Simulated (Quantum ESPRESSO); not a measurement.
Two runs for the Sb K edge of atom 1 in Sb (Antimony, Pm-3m). Run A: Quantum ESPRESSO XSpectra, PBEsol, excited-electron core hole (neutral cell), 4-atom cell with 5.5 Å between holes, 5×5×5 k points, dipole transitions, Lorentzian half width 0.4 eV. Run B differs in one choice.

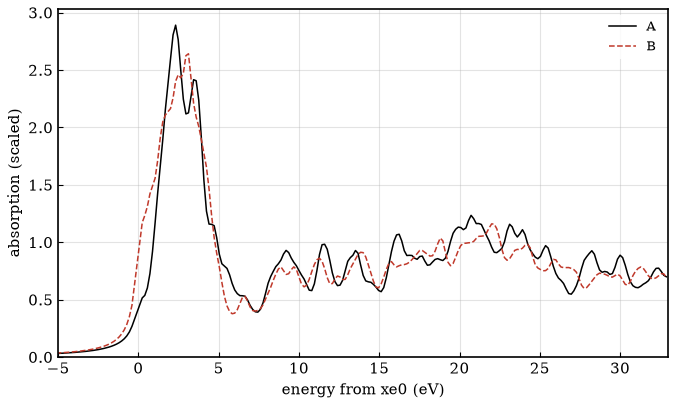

Energy from the energy zero of the input (xe0, at the border of filled and empty states); intensity scaled to a mean of 1 over the first 20 eV.

This is not the structure that Sb takes at ambient pressure and room temperature (space group No. 166); it is a model or a phase of other conditions.

**Question.** What was changed?
a) the radius of the reconstruction
b) the broadening
c) the volume of the cell
d) the size of the supercell

(d): run B changes the supercell atoms from 4 to 2, and the k mesh follows the cell. Against the first run the r.m.s. difference is 19 %. The highest intensity below 24 eV goes from 2.3 eV (2.89) to 3.1 eV (2.64). Other settings could leave a like mark; this is the one that was changed.

Measured cost of this study's runs, whether or not they are used above (PBEsol, Sb, cutoff 40 Ry), all on 4 MPI ranks of Intel Xeon Platinum 8375C at 2.90GHz (Ice Lake), shared host:

| program | run | atoms | k-mesh | core hole | wall time |
| --- | --- | --- | --- | --- | --- |
| Quantum ESPRESSO's pw.x | SCF | 1 | 8×8×8 | – | 2.1 s |
| Quantum ESPRESSO's pw.x | SCF | 4 | 6×6×6 | XCH | 8 s |
| Quantum ESPRESSO's xspectra.x | absorption spectrum | 4 | 5×5×5 | XCH | 31 s |
| Quantum ESPRESSO's pw.x | SCF (altered settings) | 2 | 8×8×8 | XCH | 4.8 s |
| Quantum ESPRESSO's xspectra.x | absorption spectrum (altered settings) | 2 | 7×7×7 | XCH | 25 s |

Each time is that of one step. Some steps read the files of earlier runs, which need not all be listed here.

[Hosts, paths, dates, database ids (printed as entryN), source tags and the programs' standing remarks are cut or masked in the printed files.]

[Lists of maxima count a maximum above −3 eV only where it reaches 4 % of the highest in the window and stands out from its surroundings by 2 % of it (1.5 % where it reaches 55 %); shoulders and weaker maxima are passed over, and of the rest the first, up to two pre-edge ones and the few strongest are named.]

[This study's Quantum ESPRESSO runs used version 7.5.]
